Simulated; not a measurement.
**Effective band structure of MoIr**

How much of the parent's band structure survives the superstructure in MoIr?

Main program and level: unnamed code; DFT, LDA, plane-wave PAW, default files, scalar-relativistic, in the first sound run; inputs show where later runs differ.

## (1) The structure

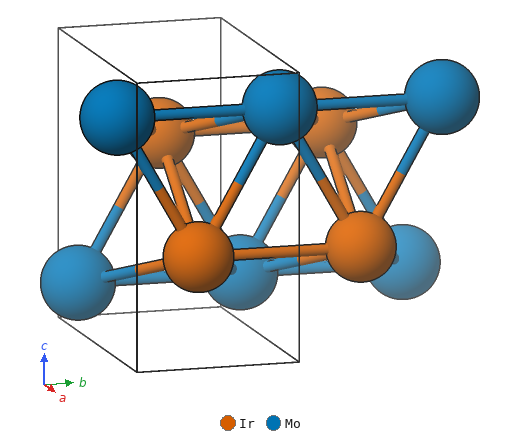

Start, viewed slightly off an axis; iridium orange, molybdenum blue. 1×2×1 cells are drawn. Some periodic images of atoms are drawn too.

Coordinates:

```cif
data_structure
_symmetry_space_group_name_H-M 'Pmma'
_symmetry_Int_Tables_number 51
_cell_length_a 4.4290
_cell_length_b 2.7520
_cell_length_c 4.8040
_cell_angle_alpha 90.000
_cell_angle_beta 90.000
_cell_angle_gamma 90.000
_cell_volume 58.55
loop_
_atom_site_label
_atom_site_type_symbol
_atom_site_symmetry_multiplicity
_atom_site_Wyckoff_symbol
_atom_site_fract_x
_atom_site_fract_y
_atom_site_fract_z
_atom_site_occupancy
Ir1 Ir 2 f 0.75000 0.50000 0.33300 1
Mo1 Mo 2 e 0.75000 0.00000 0.83300 1
```

## (2) Unfolding onto the small cell

The supercell folds the bands of 2 small cells together. Projecting each state on the small cell's wave vectors undoes that and gives the initial-state part of what angle-resolved photoemission maps, without matrix elements.

input.yaml reads:

```yaml
crystal:
  lattice:
    - [4.429, 0.0, 0.0]
    - [0.0, 2.752, 0.0]
    - [0.0, 0.0, 4.804]
  atoms:
    - { symbol: Ir, position: [0.75, 0.5, 0.333] }
    - { symbol: Ir, position: [0.25, 0.5, 0.667] }
    - { symbol: Mo, position: [0.75, 0.0, 0.833] }
    - { symbol: Mo, position: [0.25, 0.0, 0.167] }
kpoints:
  mp_grid: { grid: [8, 12, 8] }
  band_path:
    path:
      - [0.0, 0.0, 0.0]
      - [0.5, 0.0, 0.0]
      - [0.5, 0.5, 0.0]
      - [0.0, 0.5, 0.0]
      - [0.0, 0.0, 0.0]
      - [0.0, 0.0, 0.5]
      - [0.5, 0.0, 0.5]
      - [0.5, 0.5, 0.5]
      - [0.0, 0.5, 0.5]
      - [0.0, 0.0, 0.5]
    npoints: 5
scf:
  occupations: { method: fermi_dirac, width: 0.05 }
  n_extra_bands: 10
hamiltonian:
  xc: lda
  pseudopotentials: { kind: paw }
output:
  forces: true
  stress: true
  dos:
    projected: true
    de: 0.05
    e_range: [-30, 12]
    nscf_kmesh: { grid: [12, 18, 10] }
  fatbands: true
  eigenstates:
    kpoints:
      - [0.0, 0.0, 0.0]
      - [0.0, 0.04154433, 0.04187033]
      - [0.0, 0.08308867, 0.08374067]
      - [0.0, 0.124633, 0.125611]
      - [0.0, 0.16617733, 0.16748133]
      - [0.0, 0.20772167, 0.20935167]
      # [... 48 more points ...]
      - [0.5, 0.36005117, -0.0788535]
      - [0.5, 0.332355, 0.004887]
    e_range: [-9.0, 4.0]
    unfold: { supercell_matrix: [[0, 0, 1], [1, 0, 0], [1, 2, 0]] }
  write_density: true
  write_potential: true
  elf: true
  volumetric_format: npy
```

Launch:

```sh
$ dft run input.yaml --threads 4 --pin off --max-ram 8192MiB --backend cpu --events-out ev --progress --plain --runs-dir out
```

Numbers of over 12 decimals in the logs are rounded to 6 here.

Log:

```text
scf.n_extra_bands = 10 over 31 filled bands (N_el = 62.0): the run solves 41 bands
Engine: dft, x86_64-unknown-linux-gnu
Pseudopotentials: kind: paw
Pseudopotential: Ir, paw, valence charge 17, recommended cutoff 420 eV (normal), Ir.paw
Pseudopotential: Mo, paw, valence charge 14, recommended cutoff 420 eV (normal), Mo.paw
Functional definition: SPW92
  exchange = slater_x
  correlation = pw_c
Crystal: 4 atoms, lattice volume = 58.554 Å³
Basis set: ecut = 420 eV, 1143 PW (Γ)
Bands: 41, of which v1, the nominal top of the filled ones, is band 31 counted from 1 (30 counted from 0)
Symmetry: 8 space group operations
Space group: Pmma (ITA 51), of the structure as read, at distance tolerance 3.9e-5 Å
k-points: 175 of 768
Non-local potential: Ir, projectors of the file, l = 0: 3, l = 1: 2, l = 2: 2, l = 3: 1
Non-local potential: Mo, projectors of the file, l = 0: 3, l = 1: 2, l = 2: 2, l = 3: 1
PAW form: soft (Blöchl's): semilocal exchange-correlation on the pseudo side does not see the compensation charge
PAW frozen core: Ir, regenerated for the run's functional, and the local potential with it (the file was generated under x = pbe(κ = 0.804, μ = 0.219515), c = pbe(β = 0.066725))
PAW frozen core: Mo, regenerated for the run's functional, and the local potential with it (the file was generated under x = pbe(κ = 0.804, μ = 0.219515), c = pbe(β = 0.066725))
PAW one-centre angular grid: Ir, 590 points (default); XC on 64 Gauss nodes
PAW one-centre angular grid: Mo, 590 points (default); XC on 64 Gauss nodes
Initial density: superposition of atomic densities (neutral atoms: chi_scale 0, normalization atom), corrected by the library's trained network
Initial wavefunctions: pseudopotential atomic-orbital guess
Functional: x = slater, c = lda
SCF iter   1: F=—  HF=-33013.871201 eV  |F-HF|=—  |Δ(HF+E_count)|=         —  Δρ=9.31e-3  dr2=1.93e-2  ethr=1.77e-3  ⟨swp⟩=5.7  Hψ=25524  notcnv=0  defer=127
preconditioner: auto → Kerker (q_TF=auto, 2.754 Å⁻¹)  [metal: Δε(μ)=0.015 eV  Ē_g=7.151 eV  σ=0.050 eV  W_gap=0.08  n_scr=20 (ndim 8)  ℏωp=26.6 eV  f_vac=0.000  D(μ)=2.44/eV (n_scr^D=20)]
SCF iter   2: F=—  HF=-33013.873281 eV  |F-HF|=—  |Δ(HF+E_count)|=   2.08e-3  Δρ=5.37e-3  dr2=7.02e-3  ethr=3.11e-5  ⟨swp⟩=1.9  Hψ=9914  notcnv=0  defer=201
SCF iter   3: F=—  HF=-33013.873011 eV  |F-HF|=—  |Δ(HF+E_count)|=   2.69e-4  Δρ=4.62e-4  dr2=5.78e-5  ethr=1.13e-5  ⟨swp⟩=1.3  Hψ=7943  notcnv=0  defer=201
SCF iter   4: F=—  HF=-33013.872998 eV  |F-HF|=—  |Δ(HF+E_count)|=   1.36e-5  Δρ=1.04e-4  dr2=8.75e-6  ethr=9.32e-8  ⟨swp⟩=2.1  Hψ=10385  notcnv=0  defer=201
SCF iter   5: F=—  HF=-33013.872996 eV  |F-HF|=—  |Δ(HF+E_count)|=   1.19e-6  Δρ=3.00e-5  dr2=4.95e-7  ethr=1.41e-8  ⟨swp⟩=1.2  Hψ=6926  notcnv=0  defer=201
SCF iter   6: F=-33013.872996 eV  HF=-33013.872996 eV  |F-HF|=1.13e-8  |Δ(HF+E_count)|=   3.69e-8  Δρ=5.94e-6  dr2=2.14e-8  ethr=1.61e-10  ⟨swp⟩=11.7  Hψ=40930  notcnv=0
SCF 1 converged in 6 iterations: F = -33013.872996 eV  dr2 = 2.14e-8
  greatest PAW one-centre occupation: 1.000 electrons in one spin orbital (limit 2), on the Ir atom at site 1 (counted from 0), in its partial waves of l = 0
NSCF: frozen V_eff on 46 k-points
NSCF: frozen V_eff on 420 k-points
[...]
SCF converged after 6 iterations
Free energy (F): -33013.872996 eV
Harris-Foulkes:  -33013.872996 eV  (|F-HF|=1.13e-8)
Internal energy: -33013.852672 eV  (E = F + TS)
E sigma→0 (E₀):  -33013.862834 eV
Entropy (-TS):   -0.020324 eV (-5.081 meV/atom)
Fermi energy:    23.005434 eV
--- Per-component energies (eV) ---
  E_band       = -288.834708
  E_kinetic    = 2130.505896
  E_local      = -3778.299774  (includes V_loc(G=0)·N_el)
  E_nonlocal   = 454.222018
  E_hartree    = 1367.441734
  E_xc         = -899.307608
  E_vxc        = -1059.209850  (∫ρ·V_xc dr)
  E_paw        = -24084.956736  (= ΣΔE_a)
  E_vpaw       = -770.936387  (= ΣTr[D̂ρ^β])
  E_aug_tail   = 0.000145  (compensation charges beyond the density's cutoff)
  E_ewald      = -8205.227184
  E_core_change = 1.768837  (= ΣΔE_core)
  E_smearing   = -0.020324  (= −TS)
  E_closure    = 0.000000  (closes the sum)
  Σ components = -33013.872996   (vs F -33013.872996, Δ=0.00e0)
--- Forces (eV/Å), atoms counted from 1 ---
  atom   1  Ir     0.00000000     0.00000000    -0.63981864
  atom   2  Ir     0.00000000     0.00000000     0.63981864
  atom   3  Mo     0.00000000     0.00000000    -0.24665985
  atom   4  Mo     0.00000000     0.00000000     0.24665985
  max |Σ_I F_I| component: 1.11e-16 eV/Å
--- Stress (GPa, compression-positive) ---
       -8.865458       0.000000       0.000000
        0.000000      -8.837066       0.000000
        0.000000       0.000000      -7.281190
  P = ⅓ Tr σ = -8.3279 GPa (-83.279 kbar)
--- Band table (eV; the first three rows and the last of 175) ---
  k-point 0: bands = [... 27 lower, 21.6732, 21.8642, 22.0132, 22.1417, 22.5734, 24.0272, 25.4898, 25.5887, ... 6 higher]
  k-point 1: bands = [... 27 lower, 21.5815, 21.6552, 21.9407, 22.1116, 22.4513, 23.3723, 25.6132, 25.7257, ... 6 higher]
  k-point 2: bands = [... 27 lower, 21.4727, 21.7416, 21.7512, 21.9769, 22.0696, 22.7371, 25.1609, 25.4638, ... 6 higher]
  k-point 174: bands = [... 27 lower, 23.2835, 23.4730, 23.4730, 24.2422, 24.2422, 25.1167, 25.1167, 26.4677, ... 6 higher]
```

The job ended after 18 s (4 threads of Intel Xeon Platinum 8488C (Sapphire Rapids), shared host; peak memory 0.96 GiB).

Reading the cycles: dr2 is the Hartree energy of the density residual (eV), the measure of convergence; HF is the Harris–Foulkes estimate of the energy, which meets the free energy F at convergence.

Numbers from this step:

| Item | Value |
| --- | --- |
| free energy | -33013.8730 eV |
| energy at zero smearing | -33013.8628 eV |
| smearing term TS | 0.02032 eV |
| Fermi energy | 23.01 eV |
| symmetry operations | 8 |
| pressure | -8.328 GPa |
| zero of energy | Fermi level |
| share of occupied states in no projected shell | 0.0166 of the occupied states in the window |
| DOS at the Fermi level | 2.866 states/eV/cell |

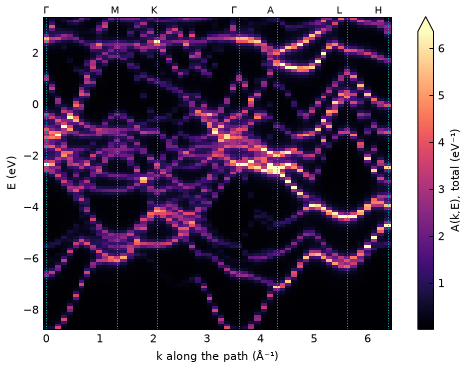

A(k,E), total over k along the path and E. Zero: Fermi level.

The electronic bands at the labelled points (eV, zero at the Fermi level; # counts the bands kept):

| point | #12 | #13 | #14 | #15 | #16 | #17 | #18 | #19 |
| --- | --- | --- | --- | --- | --- | --- | --- | --- |
| Γ | -1.35 | -1.16 | -1.01 | -0.88 | -0.45 | 1.00 | 2.47 | 2.56 |
| X | -1.97 | -0.85 | -0.85 | 0.74 | 0.74 | 1.57 | 1.57 | 2.02 |
| S | -1.93 | -1.35 | -1.35 | -0.04 | -0.04 | 1.97 | 1.97 | 3.54 |
| Y | -1.30 | -1.16 | -0.82 | -0.12 | 1.39 | 1.95 | 2.14 | 3.28 |
| Γ | -1.35 | -1.16 | -1.01 | -0.88 | -0.45 | 1.00 | 2.47 | 2.56 |
| Z | -1.63 | -1.27 | -1.12 | -0.84 | -0.82 | -0.74 | 0.86 | 1.21 |
| U | -1.73 | -1.65 | -1.65 | -0.86 | -0.86 | 1.29 | 1.29 | 1.71 |
| R | 0.26 | 0.45 | 0.45 | 1.22 | 1.22 | 2.09 | 2.09 | 3.44 |
| T | -1.16 | -0.99 | -0.42 | 1.88 | 2.20 | 2.35 | 3.41 | 3.69 |
| Z | -1.63 | -1.27 | -1.12 | -0.84 | -0.82 | -0.74 | 0.86 | 1.21 |

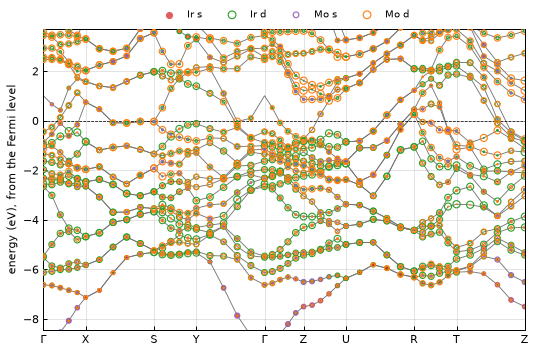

Electronic bands along the path; dots are coloured as in the legend, and their area grows with the weight.

Peaks of A(k,E) at the labelled points: for each region the eleven nearest the zero at most, each over 6 % of that point's highest, and the highest may be left out; weight and spread sum the levels within three half widths or 0.3 eV, so near peaks share levels. Peaks of the spectral function, the first 40 of 61 rows:

| point | weight on | E (eV) | A (1/eV) | weight near the peak | rms spread of levels (eV) |
| --- | --- | --- | --- | --- | --- |
| Γ | total | -5.52 | 1.006 | 0.259 | 0.019 |
| Γ | total | -2.54 | 3.625 | 2.449 | 0.107 |
| Γ | total | -2.34 | 7.199 | 2.382 | 0.098 |
| Γ | total | -1.64 | 4.174 | 1.862 | 0.143 |
| Γ | total | -1.36 | 4.483 | 2.185 | 0.176 |
| Γ | total | -1.02 | 4.405 | 1.4 | 0.084 |
| Γ | total | -0.46 | 3.942 | 0.95 | 0 |
| Γ | total | 1 | 3.972 | 0.985 | 0 |
| Γ | total | 2.54 | 5.361 | 1.839 | 0.049 |
| M | total | -3.38 | 2.064 | 0.5 | 0 |
| M | total | -2.82 | 2.086 | 0.5 | 0 |
| M | total | -1.94 | 2.611 | 1 | 0.072 |
| M | total | -1.82 | 2.653 | 1 | 0.072 |
| M | total | -1.46 | 2.366 | 1 | 0.147 |
| M | total | -1.16 | 2.594 | 1.5 | 0.191 |
| M | total | -1 | 2.513 | 1 | 0.084 |
| M | total | -0.42 | 2.086 | 0.5 | 0 |
| M | total | 1.88 | 2.182 | 0.5 | 0 |
| M | total | 2.2 | 2.566 | 1 | 0.075 |
| M | total | 2.34 | 2.541 | 1 | 0.075 |
| K | total | -4.2 | 5.484 | 2.237 | 0.083 |
| K | total | -4.1 | 5.339 | 2.237 | 0.083 |
| K | total | -3.42 | 3.203 | 0.758 | 0 |
| K | total | -2.84 | 2.593 | 0.588 | 0 |
| K | total | -2.4 | 4.594 | 1.3 | 0.05 |
| K | total | -1.06 | 2.681 | 0.664 | 0 |
| K | total | -0.58 | 1.137 | 0.286 | 0.024 |
| K | total | 0.88 | 1.961 | 0.485 | 0 |
| K | total | 1.54 | 0.513 | 0.099 | 0 |
| K | total | 2.42 | 6.759 | 2.173 | 0.068 |
| K | total | 3.26 | 1.702 | 0.409 | 0 |
| A | total | -7.14 | 5.726 | 1.439 | 0 |
| A | total | -5.82 | 2.287 | 0.569 | 0 |
| A | total | -4.68 | 1.353 | 0.328 | 0 |
| A | total | -2.64 | 8.727 | 3.709 | 0.091 |
| A | total | -2.48 | 8.704 | 3.709 | 0.091 |
| A | total | -1.96 | 6.922 | 1.685 | 0 |
| A | total | -0.86 | 1.95 | 0.474 | 0 |
| A | total | 0.74 | 1.395 | 0.325 | 0 |
| A | total | 1.56 | 6.664 | 1.649 | 0 |

The DOS has structure finer than the step of the table below, so its rows give means over 1 eV, whole bins alone (the curve runs from -10.4 to 7.67 eV). Peaks (eV: height): total -5.4: 5.96, -4.3: 6.03, -2.8: 5.68, -1.9: 6.59; Ir 5d -5.4: 3.56, -4.3: 3.75, -2.8: 3.52, -1.9: 3.67; Mo 4d -1.2: 3.01, -0.4: 2.99, 2.4: 3.30, 3.2: 3.87; Ir 6s -6.3: 0.892, -2.3: 0.174, 6.2: 0.282, 6.8: 0.389; Mo 5s -6.3: 0.310, -5.4: 0.333, -5.0: 0.351, 6.8: 0.333.

* holds the states left over by the projection beside any projected weight of its own, shared among the starred shells. DOS against E, zero at the Fermi level; means over each step; values in states/eV/cell:

| E (eV) | total | Ir 5d | Mo 4d | Ir 6s | Mo 5s | Mo 5p* | Ir 6p* |
| --- | --- | --- | --- | --- | --- | --- | --- |
| -9 | 0.0454 | 3.3e-4 | 3.4e-4 | 0.0210 | 0.0234 | 2.5e-4 | 1.2e-4 |
| -8 | 0.291 | 0.00726 | 0.00770 | 0.143 | 0.127 | 0.00447 | 0.00183 |
| -7 | 0.787 | 0.115 | 0.130 | 0.345 | 0.178 | 0.0138 | 0.00552 |
| -6 | 3.24 | 1.44 | 0.988 | 0.532 | 0.242 | 0.0269 | 0.0134 |
| -5 | 4.61 | 2.85 | 1.27 | 0.149 | 0.282 | 0.0345 | 0.0263 |
| -4 | 4.85 | 3.11 | 1.33 | 0.116 | 0.191 | 0.0555 | 0.0465 |
| -3 | 4.20 | 2.60 | 1.28 | 0.109 | 0.107 | 0.0541 | 0.0448 |
| -2 | 5.29 | 2.95 | 1.92 | 0.140 | 0.137 | 0.0733 | 0.0687 |
| -1 | 4.73 | 1.80 | 2.48 | 0.105 | 0.168 | 0.0887 | 0.0872 |
| 0 | 3.12 | 1.06 | 1.69 | 0.0641 | 0.118 | 0.0944 | 0.0920 |
| 1 | 2.41 | 0.803 | 1.42 | 0.0422 | 0.0433 | 0.0503 | 0.0487 |
| 2 | 4.34 | 1.46 | 2.65 | 0.0932 | 0.0660 | 0.0406 | 0.0395 |
| 3 | 4.32 | 1.01 | 2.94 | 0.148 | 0.121 | 0.0483 | 0.0468 |
| 4 | 1.58 | 0.250 | 0.829 | 0.171 | 0.183 | 0.0761 | 0.0757 |
| 5 | 1.03 | 0.111 | 0.289 | 0.188 | 0.191 | 0.127 | 0.127 |
| 6 | 1.10 | 0.0699 | 0.212 | 0.223 | 0.224 | 0.187 | 0.186 |
| 7 | 1.17 | 0.0520 | 0.123 | 0.266 | 0.236 | 0.248 | 0.248 |

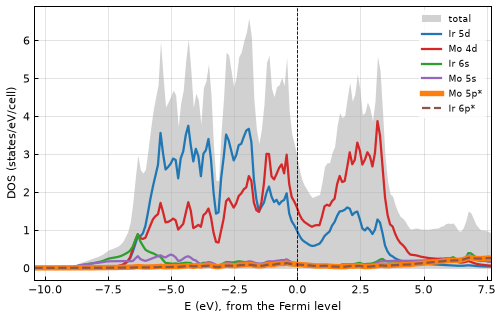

DOS, plotted against E.

Sums over each group's atoms; a table of it gives point samples, which can step over narrow peaks. Table of DOS of the group by E, zero at the Fermi level; values in states/eV:

| E (eV) | Ir1: Ir 5d | Mo3: Mo 4d | Ir1: Ir 6s | Mo3: Mo 5s |
| --- | --- | --- | --- | --- |
| -10 | 0 | 0 | 0 | 0 |
| -9 | 3.7e-5 | 3.7e-5 | 0.00310 | 0.00363 |
| -8 | 0.00553 | 0.00599 | 0.136 | 0.127 |
| -7 | 0.0620 | 0.0689 | 0.315 | 0.179 |
| -6 | 1.23 | 0.863 | 0.482 | 0.197 |
| -5 | 2.79 | 1.27 | 0.114 | 0.335 |
| -4 | 3.04 | 1.13 | 0.100 | 0.175 |
| -3 | 2.48 | 1.08 | 0.0966 | 0.0844 |
| -2 | 3.61 | 2.24 | 0.153 | 0.160 |
| -1 | 1.84 | 2.45 | 0.103 | 0.171 |
| 0 | 0.957 | 1.55 | 0.0607 | 0.103 |
| 1 | 0.761 | 1.44 | 0.0405 | 0.0465 |
| 2 | 1.57 | 2.78 | 0.0942 | 0.0693 |
| 3 | 0.960 | 2.87 | 0.128 | 0.102 |
| 4 | 0.216 | 0.746 | 0.165 | 0.184 |
| 5 | 0.110 | 0.283 | 0.187 | 0.190 |
| 6 | 0.0705 | 0.227 | 0.246 | 0.247 |
| 7 | 0.0546 | 0.128 | 0.315 | 0.251 |

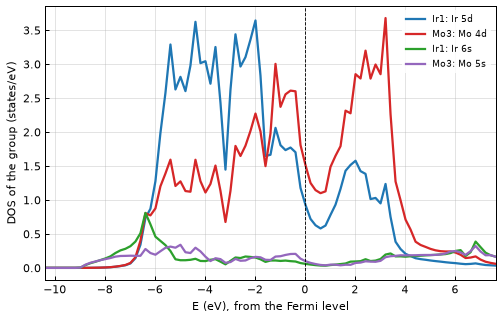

DOS of the group against E.

This run's widths, added to any smearing of the DOS itself: Gaussian 0.3 eV, Lorentzian 0.05 eV plus 0.08 an eV of depth. Table of intensity by binding energy, zero at the Fermi level; values in % of the maximum within 13 eV:

| binding energy (eV) | 21.2 eV | 40.8 eV | 100 eV | 1486.7 eV | 5414.7 eV |
| --- | --- | --- | --- | --- | --- |
| -1 | 1.77 | 1.67 | 1.56 | 1.64 | 1.60 |
| 0 | 35.4 | 29.3 | 21.6 | 26.8 | 23.1 |
| 1 | 92.5 | 78.6 | 60.9 | 72.7 | 64.2 |
| 2 | 99.6 | 99.3 | 98.8 | 99.2 | 98.9 |
| 3 | 69.8 | 73.8 | 78.6 | 75.4 | 77.8 |
| 4 | 74.0 | 80.3 | 88.2 | 83.1 | 87.0 |
| 5 | 68.7 | 73.4 | 79.7 | 76.0 | 79.6 |
| 6 | 41.8 | 41.6 | 42.4 | 43.4 | 46.4 |
| 7 | 9.56 | 9.07 | 9.57 | 10.6 | 13.0 |
| 8 | 2.78 | 2.73 | 3.29 | 3.61 | 4.94 |
| 9 | 1.32 | 1.33 | 1.52 | 1.59 | 1.99 |
| 10 | 0.808 | 0.819 | 0.883 | 0.898 | 1.02 |

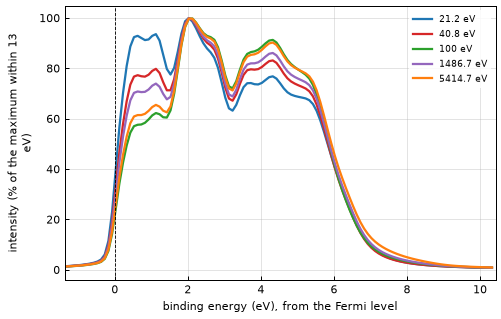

Intensity, plotted against binding energy.

Maxima picked by a test of local sharpness, so broad peaks and shoulders can be missing; peaks within 0.45 eV of a curve's cut are left out. Valence peaks, by row:

| photon energy (eV) | binding energy (eV) | height (% of the maximum within 13 eV) | main shell | its share (%) |
| --- | --- | --- | --- | --- |
| 21.2 | 4.3 | 76.84 | Ir 5d | 58.84 |
| 21.2 | 3.65 | 74.2 | Ir 5d | 57.54 |
| 21.2 | 2 | 100 | Mo 4d | 50.44 |
| 21.2 | 1.1 | 93.68 | Mo 4d | 67.13 |
| 21.2 | 0.6 | 92.98 | Mo 4d | 69.34 |
| 40.8 | 4.3 | 83.16 | Ir 5d | 78.35 |
| 40.8 | 2.05 | 100 | Ir 5d | 71.42 |
| 40.8 | 1.1 | 79.81 | Ir 5d | 54.9 |
| 40.8 | 0.6 | 77.28 | Ir 5d | 52.21 |
| 100 | 4.3 | 91.32 | Ir 5d | 98.31 |
| 100 | 2.05 | 100 | Ir 5d | 98.41 |
| 100 | 1.15 | 62.26 | Ir 5d | 97.2 |
| 1487 | 4.3 | 86.12 | Ir 5d | 84.65 |
| 1487 | 2.05 | 100 | Ir 5d | 79.91 |
| 1487 | 1.1 | 73.91 | Ir 5d | 66.32 |
| 5415 | 4.3 | 90.26 | Ir 5d | 93.04 |
| 5415 | 2.05 | 100 | Ir 5d | 92.05 |
| 5415 | 1.15 | 65.47 | Ir 5d | 86.47 |

Shapes are the site's partial DOS without matrix elements, which overweights lines from ligand s bands. The intensity by emission energy less the core level's binding energy, zero at the Fermi level; read off at these points; values in % of the unpolarised maximum:

| emission energy less the core level's binding energy (eV) | Ir L-beta5 | Mo L-beta2 |
| --- | --- | --- |
| -10.0 | 21.4 | 5.50 |
| -9.0 | 28.7 | 8.20 |
| -8.0 | 39.3 | 13.7 |
| -7.0 | 54.0 | 25.9 |
| -6.0 | 71.5 | 46.3 |
| -5.0 | 87.7 | 62.2 |
| -4.0 | 97.8 | 70.7 |
| -3.2 | 100.0 | 78.0 |
| -3.0 | 99.7 | 80.7 |
| -2.0 | 93.1 | 95.4 |
| -1.3 | 84.0 | 100.0 |
| -1.0 | 79.2 | 98.5 |
| 0.0 | 61.5 | 64.4 |
| 1.0 | 44.8 | 27.1 |

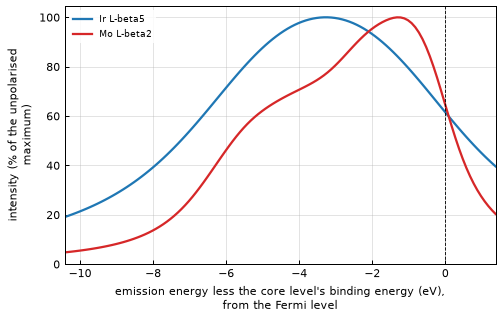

Intensity, plotted against emission energy less the core level's binding energy.

Window up to 7.7 eV. Shell moments, by row:

| element | shell | occupied states an atom | centre of occupied part (eV) | rms width of occupied part (eV) | centre up to the window's top (eV) | rms width up to the window's top (eV) |
| --- | --- | --- | --- | --- | --- | --- |
| Ir | 6s | 0.8502 | -5.225 | 2.144 | -1.068 | 5.371 |
| Ir | 6p* | 0.1741 | -2.341 | 1.789 | 3.05 | 3.969 |
| Ir | 5d | 7.784 | -3.323 | 1.659 | -2.157 | 2.771 |
| Mo | 5s | 0.7687 | -4.48 | 2.346 | -0.5076 | 5.099 |
| Mo | 5p* | 0.2033 | -2.686 | 1.99 | 2.69 | 4.216 |
| Mo | 4d | 5.235 | -2.756 | 1.883 | -0.3135 | 3.101 |

Shapes are the site's partial DOS without matrix elements, which overweights lines from ligand s bands. Emission peaks, by row:

| line | energy (eV) | height (%) |
| --- | --- | --- |
| Ir L-beta5 | -3.25 | 100 |
| Mo L-beta2 | -1.3 | 100 |

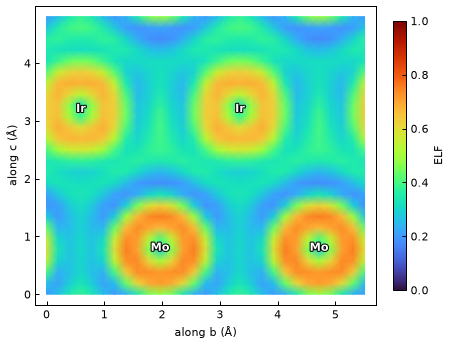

ELF in the bc plane at fractional x = 0.250, with atoms of Ir and Mo within 0.2 Å of it. It is the smooth field of the valence electrons, not physical close to the nuclei. The map starts off the cell's origin, so that atoms lie inside it.

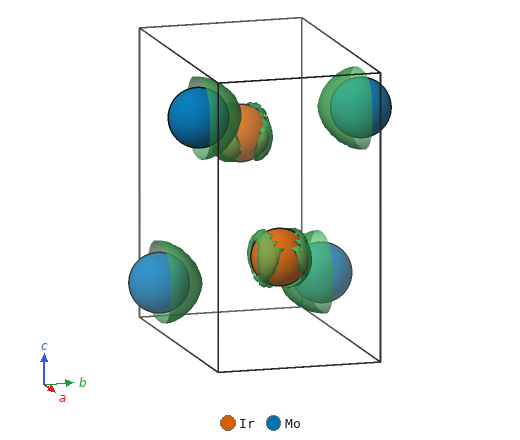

Surface of ELF = 0.68.

(Part 1 of 2 ends here.)

[Logs are printed without paths, hosts, clocks, repeated set-up lines and the standing remarks that a program may print on its own settings, such as how far it seeks lower states.]

[Hosts, paths, dates, database ids (printed as entryN), source tags and the programs' standing remarks are cut or masked in the printed files.]

[Maps of the electrostatic potential energy from the program leave out the sawtooth potential of an applied field or a dipole correction, so their vacuum need not be flat; work functions include it.]
